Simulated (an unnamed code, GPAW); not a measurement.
# SiSe2 (model structure) sheet: optical absorption, part 2 of 2

Wanted: the polarisability per area and the absorbance of a SiSe2 (model structure) sheet. The cell was made here by substitution or stacking, whether or not such a phase is known. The cell is first relaxed with the unnamed code.

GPAW 26.7.0; DFT, PBE, plane-wave PAW (GPAW data sets), scalar-relativistic, RPA, optical limit.

So far: The structure; Relaxation.

### 3. Ground state

The self-consistent density comes first; it also tells whether there is a gap, which decides the occupations and the need for a Drude term.

This step: DFT, PBE, plane-wave PAW (GPAW data sets), scalar-relativistic, ground state (GPAW 26.7.0).

The cell differs from the one that the last finished run ended in (c 29.505 → 19.056 Å).

gs.py reads:

```python
from ase import Atoms
from ase.dft.bandgap import bandgap
from gpaw import GPAW, PW, FermiDirac

atoms = Atoms(['Se', 'Se', 'Si'],
              cell=[[3.50972556, 0.00000000, 0.00000000],
                    [-1.75486278, 3.03951149, 0.00000000],
                    [0.00000000, 0.00000000, 19.05572800]],
              scaled_positions=[[0.33333333, 0.66666667, 0.42467219],
                                [0.66666667, 0.33333333, 0.57532781],
                                [0.00000000, 0.00000000, 0.50000000]],
              pbc=[True, True, False])
atoms.calc = GPAW(mode=PW(500), xc='PBE', kpts={'size': (7, 7, 1), 'gamma': True},
                  occupations=FermiDirac(0.05), maxiter=150, txt='gs.txt')
print('energy (eV)', atoms.get_potential_energy())
print('Fermi level (eV)', atoms.calc.get_fermi_level())
print('valence electrons', atoms.calc.get_number_of_electrons())
print('gap (eV)', bandgap(atoms.calc, output=None)[0])
print('direct gap (eV)', bandgap(atoms.calc, direct=True, output=None)[0])
atoms.calc.write('gs.gpw')
```

Command:

```bash
OMP_NUM_THREADS=1 python gs.py
```

Numbers of over 12 decimals in the logs are rounded to 6 here.

The program printed:

```text
__  _  _
 | _ |_)|_||  |
 |__||  | ||/\| - 26.7.0

Versions:
  Python: 3.12.14
  ASE:    3.29.0
  Numpy:  2.5.5
  Scipy:  1.18.1
  Libxc:  7.0.0

Input parameters:
  mode=PW(ecut=500.0),
  kpts=MonkhorstPack(size=(7, 7, 1), gamma=True),
  maxiter=150,
  occupations=Occupations(name='fermi-dirac', width=0.05, fixmagmom=False),
  xc=XC(name='PBE')

Diagonalizing LCAO Hamiltonian
Converting LCAO to pw mode

            Se

       SiSe

Atoms  # Å, Bohr magnetons
|   | symbol |         x |        y |         z |    initial magnetic moments |
| 0 |     Se | -0.000000 | 2.026341 |  8.092438 | ( 0.0000,  0.0000,  0.0000) |
| 1 |     Se |  1.754863 | 1.013170 | 10.963290 | ( 0.0000,  0.0000,  0.0000) |
| 2 |     Si |  0.000000 | 0.000000 |  9.527864 | ( 0.0000,  0.0000,  0.0000) |

Unit cell  # Å
| periodic |         x |        y |         z |   lengths |     angles |
|      yes |  3.509726 | 0.000000 |  0.000000 |  3.509726 |  90.000000 |
|      yes | -1.754863 | 3.039511 |  0.000000 |  3.509726 |  90.000000 |
|       no |  0.000000 | 0.000000 | 19.055728 | 19.055728 | 120.000000 |

Number of symmetries: 4
Symmetry operations  # r_c * U_cc + t_c -> r_c
|   | kind |            matrix            |
| 0 |  E   |  1, 0, 0,  0, 1, 0,  0, 0, 1 |
| 1 |  C2  |  1, 0, 0, -1,-1, 0,  0, 0,-1 |
| 2 |  σ   | -1, 0, 0,  1, 1, 0,  0, 0, 1 |
| 3 |  i   | -1, 0, 0,  0,-1, 0,  0, 0,-1 |

BZ-sampling:
  Number of BZ points: 49
  Number of IBZ points: 16

  Monkhorst-Pack size: [7, 7, 1]
  Monkhorst-Pack shift: [0, 0, 0]

K-points  # in reciprocal-cell coordinates
|     |                                coordinates |     weight |
|   0 | (  0.00000000,   0.00000000,   0.00000000) | 0.02040816 |
|   1 | (  0.00000000,   0.14285714,   0.00000000) | 0.04081633 |
|   2 | (  0.00000000,   0.28571429,   0.00000000) | 0.04081633 |
|   3 | (  0.00000000,   0.42857143,   0.00000000) | 0.04081633 |
|   4 | (  0.14285714,   0.00000000,   0.00000000) | 0.08163265 |
|   5 | (  0.14285714,   0.14285714,   0.00000000) | 0.08163265 |
|   6 | (  0.14285714,   0.28571429,   0.00000000) | 0.08163265 |
|   7 | (  0.14285714,   0.42857143,   0.00000000) | 0.04081633 |
|   8 | (  0.28571429,  -0.14285714,   0.00000000) | 0.04081633 |
|   9 | (  0.28571429,   0.00000000,   0.00000000) | 0.08163265 |
| ... |                                            |            |
|  15 | (  0.42857143,   0.42857143,   0.00000000) | 0.08163265 |

Plane wave coefficients: 5197
Cutoff: 500.0 eV

Spin-components: 1 (collinear spins)
Bands:           12
Projectors:      15
Spin-degeneracy: 2
Datatype:        complex128

Parallelization:
  kpt:    1
  domain: 1
  band:   1

Density:
  Valence electrons: 16.0
  Components: 1
  Grid points: [ 20  20 100]
  Charge: 0.0  # |e|

Potential:
  Grid points: [ 20  20 100]

species:
  Se:
    name:    Selenium
    id:
    Z:       34.0
    valence: 6
    core:    28
    charge:  0.0  # [|e|]
    compensation charges:
      type: gauss
      rc: 0.27  # [Å]
      lmax: 2
    cutoffs:
      filter: 1.77  # [Å]
      core: 2.67  # [Å]
    projectors
    | kind |    occ | energy [eV] | rcut [Å] |
    |   4s |  2.000 |     -17.277 |    0.847 |
    |   4p |  4.000 |      -6.512 |    1.005 |
    |    s |        |       9.935 |    0.847 |
    |    p |        |      20.699 |    1.005 |
    |    d |        |       0.000 |    0.847 |

    Using partial waves for Se as LCAO basis

  Si:
    name:    Silicon
    id:
    Z:       14.0
    valence: 4
    core:    10
    charge:  0.0  # [|e|]
    compensation charges:
      type: gauss
      rc: 0.33  # [Å]
      lmax: 2
    cutoffs:
      filter: 1.86  # [Å]
      core: 2.06  # [Å]
    projectors
    | kind |    occ | energy [eV] | rcut [Å] |
    |   3s |  2.000 |     -10.812 |    1.058 |
    |   3p |  2.000 |      -4.081 |    1.058 |
    |    s |        |      16.399 |    1.058 |
    |    p |        |      23.130 |    1.058 |
    |    d |        |       0.000 |    1.058 |

    Using partial waves for Si as LCAO basis

Reference energy: -140093.408511  # eV

eigensolver:
  PPCG
  Converge bands: occupied
  niter=2

density mixing:
  MSR1-Mixer
  Pratt-step length: 0.05
  Maximum mixing coefficient: 0.75
  Old densities: 10
  SVD Regularization: 0.005
  Good broyden scale: 1.0
  Trust region scale: 1.0
  Backstep threshold: 4.0
  History deletion threshold: 6.0
  Fourier metric: weight=20.0, sigma=0.015

occupation numbers:
  Fermi-Dirac:
    width: 0.0500  # eV

poisson solver:
  ecut: 4000.0  # eV

xc functional:
  name: PBE with 2 nearest neighbor stencil

convergence criteria:
- Maximum [total energy] change in last 3 cyles: 0.0005 eV / valence electron
- Maximum integral of absolute [dens]ity change: 0.0001 electrons / valence electron
- Maximum integral of absolute [eigenst]ate change: 4e-08 eV^2 / valence electron
maximum number of iterations: 150

SCF iterations
|iter     |      energy | eigst |  dens |
|iter:   1||  -13.406987 | -0.17 |       |
|iter:   2||  -13.408734 | -1.90 | -1.08 |
|iter:   3||  -13.351450 | -2.22 | -1.11 |
|iter:   4||  -13.354842 | -3.02 | -1.65 |
|iter:   5||  -13.355683c| -3.59 | -2.19 |
|iter:   6||  -13.355361c| -4.17 | -2.50 |
|iter:   7||  -13.355424c| -4.92 | -2.91 |
|iter:   8||  -13.355426c| -5.68 | -3.85 |
|iter:   9||  -13.355426c| -6.30 | -4.42c|
|iter:  10||  -13.355426c| -6.99 | -4.90c|
|iter:  11||  -13.355426c| -7.57c| -5.42c|

Converged in 11 steps
Energy contributions relative to reference atoms: (reference = -140093.408511)

Energy contributions:
  Kinetic:          17.364816
  Coulomb:         -15.558990
  Zero:             -0.075043
  External:          0.000000
  Xc:              -15.086016
  Entropy:          -0.000387
  Spinorbit:         0.000000
  ----------------------------
  Free energy:     -13.355620
  Extrapolated:    -13.355426

dipole moment: (-3.798910, -6.579905, 0.000128)  # |e|*Ang

Fermi level: -1.762
Eigenvalues  # (at kpt = [0.000, 0.000, 0.000])
| band index |      eig [eV] | occ [0-2] |
|          0 |       -16.962 |     2.000 |
|          1 |       -14.993 |     2.000 |
|          2 |        -8.026 |     2.000 |
|          3 |        -3.487 |     2.000 |
|          4 |        -2.588 |     2.000 |
|          5 |        -2.588 |     2.000 |
|          6 |        -2.399 |     2.000 |
|          7 |        -2.399 |     2.000 |
|          8 |         0.153 |     0.000 |
|          9 |         1.417 |     0.000 |
|         10 |         2.260 |     0.000 |
|         11 |         2.260 |     0.000 |

Gap: 0.611 eV
Transition (v -> c):
  (s=0, k=1, n=7, [0.00, 0.14, 0.00]) -> (s=0, k=13, n=8, [0.43, 0.00, 0.00])
Direct/indirect transitions are different
Direct gap: 1.177 eV
Transition at: (s=0, k=3, n=7, [0.00, 0.43, 0.00])
vacuum-level: 3.596  # V

--- standard output ---
energy (eV) -13.355426
Fermi level (eV) -1.761911
valence electrons 16.0
gap (eV) 0.611138
direct gap (eV) 1.176926
```

Numbers from this step:

- energy: -13.36 eV
- Fermi energy: -1.762 eV
- gap on the k-mesh: 0.6111 eV
- direct gap on the mesh: 1.177 eV
- electrons: 16

There is a gap, 0.61 eV on this mesh (points off the mesh can give less), so no carriers' term is needed.

### 4. Bands for the response

The response needs many more empty bands than the density does.

This step: DFT, PBE, plane-wave PAW (GPAW data sets), scalar-relativistic, bands at fixed density (GPAW 26.7.0).

nscf.py reads:

```python
from ase.dft.bandgap import bandgap
from gpaw import GPAW, FermiDirac

calc = GPAW('gs.gpw').fixed_density(kpts={'size': (18, 18, 1), 'gamma': True}, nbands=50, convergence={'bands': 44},
                                    occupations=FermiDirac(0.001), txt='nscf.txt')
print('gap (eV)', bandgap(calc, output=None)[0])
print('direct gap (eV)', bandgap(calc, direct=True, output=None)[0])
print('top band over the Fermi level (eV)', min(calc.get_eigenvalues(kpt=k)[43] for k in range(len(calc.get_ibz_k_points()))) - calc.get_fermi_level())
calc.write('full.gpw', mode='all')
```

Command:

```bash
OMP_NUM_THREADS=1 python nscf.py
```

The program printed:

```text
Diagonalizing LCAO Hamiltonian
Converting LCAO to pw mode
convergence criteria:
- Maximum integral of absolute [eigenst]ate change: 4e-08 eV^2 / valence electron
maximum number of iterations: 150

SCF iterations
|iter     |      energy | eigst |  dens |
|iter:   1||             | +3.69 |       |
|iter:   2||             | +2.28 |       |
|iter:   3||             | +1.25 |       |
|iter:   4||             | +0.17 |       |
|iter:   5||             | -0.85 |       |
|iter:   6||             | -1.72 |       |
|iter:   7||             | -2.58 |       |
|iter:   8||             | -3.32 |       |
|iter:   9||             | -4.04 |       |
|iter:  10||             | -4.61 |       |
|iter:  11||             | -5.08 |       |
|iter:  12||             | -5.45 |       |
|iter:  13||             | -5.78 |       |
|iter:  14||             | -6.03 |       |
|iter:  15||             | -6.36 |       |
|iter:  16||             | -6.69 |       |
|iter:  17||             | -7.02 |       |
|iter:  18||             | -7.40c|       |
SCF steps: 18
  __  _  _
 | _ |_)|_||  |
 |__||  | ||/\| - 26.7.0

Versions:
  Python: 3.12.14
  ASE:    3.29.0
  Numpy:  2.5.5
  Scipy:  1.18.1
  Libxc:  7.0.0

Input parameters:
  mode=PW(ecut=500.0),
  convergence={'bands': 44},
  gpts=array([ 20,  20, 100]),
  kpts=MonkhorstPack(size=(18, 18, 1), gamma=True),
  maxiter=150,
  nbands=50,
  occupations=Occupations(name='fermi-dirac', width=0.001, fixmagmom=False),
  parallel={},
  xc=XC(name='PBE')

--- standard output ---
gap (eV) 0.493257
direct gap (eV) 1.088462
top band over the Fermi level (eV) 18.250239
```

Numbers from this step:

- gap on the k-mesh: 0.4933 eV
- direct gap on the mesh: 1.088 eV

### 5. Dielectric function, RPA

Transitions between filled and empty bands, summed over the zone, give the optical response, so mesh, band count and broadening shape it.

The induced potential is part of this response.

This step: DFT, PBE, plane-wave PAW (GPAW data sets), scalar-relativistic, RPA, optical limit (GPAW 26.7.0).

df.py reads:

```python
from gpaw.response.df import DielectricFunction

df = DielectricFunction('full.gpw', frequencies={'type': 'nonlinear', 'domega0': 0.03, 'omega2': 8},
                        ecut=30,
                        eta=0.2,
                        nbands=44,
                        truncation='2D',
                        txt='df.txt')
for direction in ['x', 'z']:
    df.get_polarizability(xc='RPA', direction=direction, filename=f'df_{direction}.csv')
```

Command:

```bash
OMP_NUM_THREADS=1 python df.py
```

The program printed:

```text
Using integrator: PointIntegrator
NonLinearFrequencyDescriptor(from 0.000 to 36.497 eV, 422 points)
Nonperiodic BCs:  [False False  True]
Using integrator: PointIntegrator
NonLinearFrequencyDescriptor(from 0.000 to 36.497 eV, 422 points)
Nonperiodic BCs:  [False False  True]

Calculating chi0 body with:
    Ground state adapter containing:
    Number of spins: 1
    Number of kpoints: 324
    Number of irreducible kpoints: 91
    Number of completely occupied states: 8
    Number of partially occupied states: 8

    Linear response parametrization:
    q_c: [0.0, 0.0, 0.0]
    Number of frequency points: 422
    Planewave cutoff: 30.0
    Number of bands: 44
    Number of planewaves: 83
    Broadening (eta): 0.2

Integrating chi0 body.

Symmetries of q_c:
    Direct symmetries (Uq -> q): 4
    Indirect symmetries (TUq -> q): 0
In total 4 allowed symmetries.

91 groups of equivalent kpoints. 71.913580% reduction.

Integral kind: spectral function

Calculating chi0 optical extensions with:
    Ground state adapter containing:
    Number of spins: 1
    Number of kpoints: 324
    Number of irreducible kpoints: 91
    Number of completely occupied states: 8
    Number of partially occupied states: 8

    Linear response parametrization:
    Number of frequency points: 422
    Planewave cutoff: 30.0
    Number of bands: 44
    Number of planewaves: 83
    Broadening (eta): 0.2
Integrating chi0 head and wings.

Symmetries of q_c:
    Direct symmetries (Uq -> q): 4
    Indirect symmetries (TUq -> q): 0
In total 4 allowed symmetries.

91 groups of equivalent kpoints. 71.913580% reduction.

Integral kind: spectral function wings
```

Numbers from this step:

* static polarisability along x: 4.599 Å

Some rows of df_x.csv (energy; Re and Im without local fields; Re and Im with them):

```text
0.000000, 5.107822, 0.000000, 4.599487, 0.000000
0.460735, 5.191634, 0.079047, 4.676530, 0.073002
0.943989, 5.504863, 0.247758, 4.966403, 0.234287
1.451455, 5.857145, 0.784276, 5.262596, 0.753298
1.984998, 6.118710, 1.334615, 5.447697, 1.240739
2.546682, 6.920758, 2.088434, 6.138377, 1.909850
3.138794, 7.539377, 3.978841, 6.612742, 3.544808
3.763875, 6.427675, 8.027504, 5.789228, 6.931959
4.424758, 1.869257, 7.339359, 1.553171, 6.598706
5.124608, 0.035809, 8.066763, 0.016473, 6.858810
5.866977, -1.322734, 6.134507, -0.805298, 4.813061
6.655862, -2.670946, 4.545722, -1.436903, 4.222122
7.495775, -1.991925, 2.683065, -1.940477, 2.679385
8.391833, -2.023267, 1.993627, -1.774875, 1.824888
9.349861, -1.950149, 1.358153, -1.675028, 1.342170
10.376517, -1.525835, 0.768860, -1.374803, 0.777326
11.479449, -1.191426, 0.675778, -1.050716, 0.657202
12.667487, -1.018497, 0.568109, -0.869081, 0.543872
13.950874, -0.889676, 0.470341, -0.707991, 0.439691
15.341572, -0.771208, 0.272654, -0.664286, 0.329761
16.853625, -0.639889, 0.211758, -0.552269, 0.239232
```

Sum at mesh points, not converged in k; values under the direct gap are tails of Lorentzian lines. The absorbance of the free sheet, E ∥ x by photon energy; read off at these points:

| photon energy (eV) | absorbance of the free sheet, E ∥ x (%) |
| --- | --- |
| 0.0 | 0 |
| 1.0 | 0.175 |
| 2.0 | 1.56 |
| 3.0 | 5.40 |
| 4.0 | 16.4 |
| 5.0 | 17.8 |
| 5.2 | 18.3 |
| 6.0 | 15.2 |
| 7.0 | 12.9 |
| 8.0 | 10.3 |
| 9.0 | 8.37 |
| 10.0 | 5.66 |
| 11.0 | 4.70 |
| 12.0 | 4.53 |
| 13.0 | 4.15 |
| 14.0 | 3.79 |
| 15.0 | 3.34 |
| 16.0 | 3.00 |
| 17.0 | 2.48 |
| 18.0 | 2.32 |

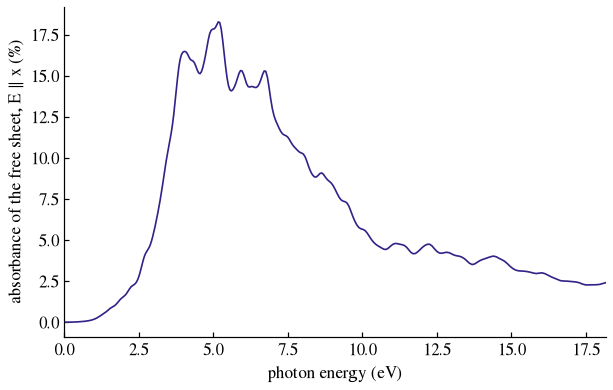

Absorbance of the free sheet, E ∥ x against photon energy.

Sum at mesh points, not converged in k; values under the direct gap are tails of Lorentzian lines. Im polarisability per area against photon energy; read off at these points:

| photon energy (eV) | E ∥ x (Å) | E ∥ z (Å) |
| --- | --- | --- |
| 0 | 0 | 0 |
| 1 | 0.275 | 6.7e-4 |
| 2 | 1.25 | 0.00161 |
| 3 | 3.00 | 0.00332 |
| 4 | 7.82 | 0.0106 |
| 5 | 6.90 | 0.0135 |
| 6 | 4.72 | 0.0444 |
| 7 | 3.34 | 0.0597 |
| 8 | 2.26 | 0.0825 |
| 9 | 1.60 | 0.112 |
| 10 | 0.945 | 0.105 |
| 11 | 0.706 | 0.162 |
| 12 | 0.621 | 0.145 |
| 13 | 0.524 | 0.175 |
| 14 | 0.443 | 0.185 |
| 15 | 0.362 | 0.221 |
| 16 | 0.304 | 0.333 |
| 17 | 0.235 | 0.520 |
| 18 | 0.208 | 0.652 |

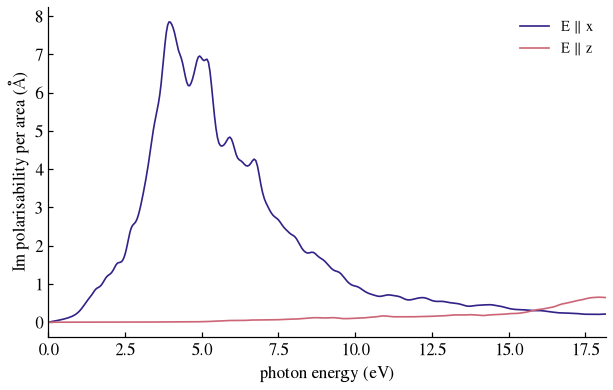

Im polarisability per area against photon energy.

The absorbance of the free sheet, E ∥ x has its highest peak at 5.17 eV. 

### 6. Results

```
static polarisability along x : 4.60 Å
```

In words: At this level (PBE, RPA) the SiSe2 sheet has a static in-plane polarisability of 4.60 Å and absorbs 2.2 % of green light at normal incidence. On the mesh the gap is 0.49 eV and the least direct gap 1.09 eV, so on this mesh the band edges lie at different points. Excitons and phonon-assisted transitions are missing; PBE gaps are as a rule too small, which pulls the onset down and the polarisability up. The curves end at 18 eV, about where the summed bands run out. GPAW gives the polarisability directly, with the Coulomb interaction cut off across the sheet. The sum runs over mesh points 0.11 Å⁻¹ apart with no interpolation, so peaks are partly noise of the mesh; over so small a direct gap single mesh points weigh heavily, so ε∞, n and their changes from run to run can be far off.

[Machine, clock and banner lines and Python warnings are left out of the logs.]

[Logs are printed without paths, hosts, clocks, repeated set-up lines and the standing remarks that a program may print on its own settings, such as how far it seeks lower states.]

[Hosts, paths, dates, database ids (printed as entryN), source tags and the programs' standing remarks are cut or masked in the printed files.]
